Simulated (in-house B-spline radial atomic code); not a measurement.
System: atomic oxygen (O), configuration [He] 2s2 2p4 (high spin). All runs are non-relativistic, spin-polarised and spherical, computed with an in-house B-spline radial code. Hartree-Fock is the average over the configuration. Wanted, and plotted below: the mean radius (bohr) of the 2p down orbital by 5 methods.

The most compact is Hartree-Fock (1.322) and the most diffuse OLYP (1.367), a spread of 3.4 %. In order (bohr): Hartree-Fock (1.322), PBE (1.335), LDA (VWN5) (1.336), SCAN (1.355), OLYP (1.367).

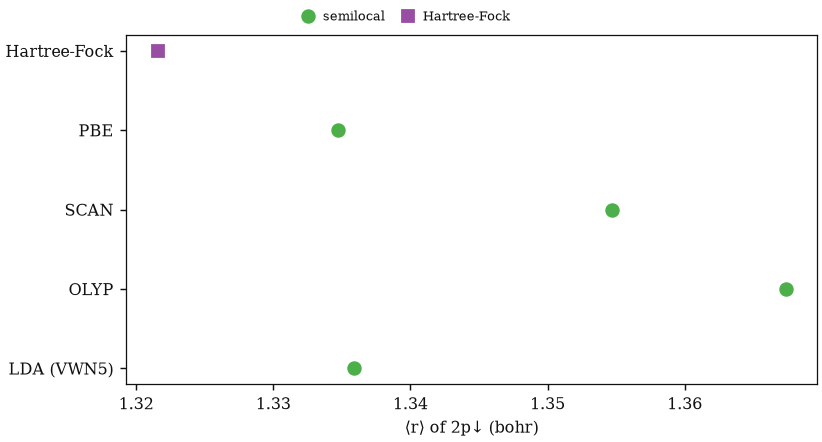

Time and hardware: 5 timed runs behind this took 0.14 to 0.35 s of wall time each (median 0.26 s), on one thread (processor not recorded).
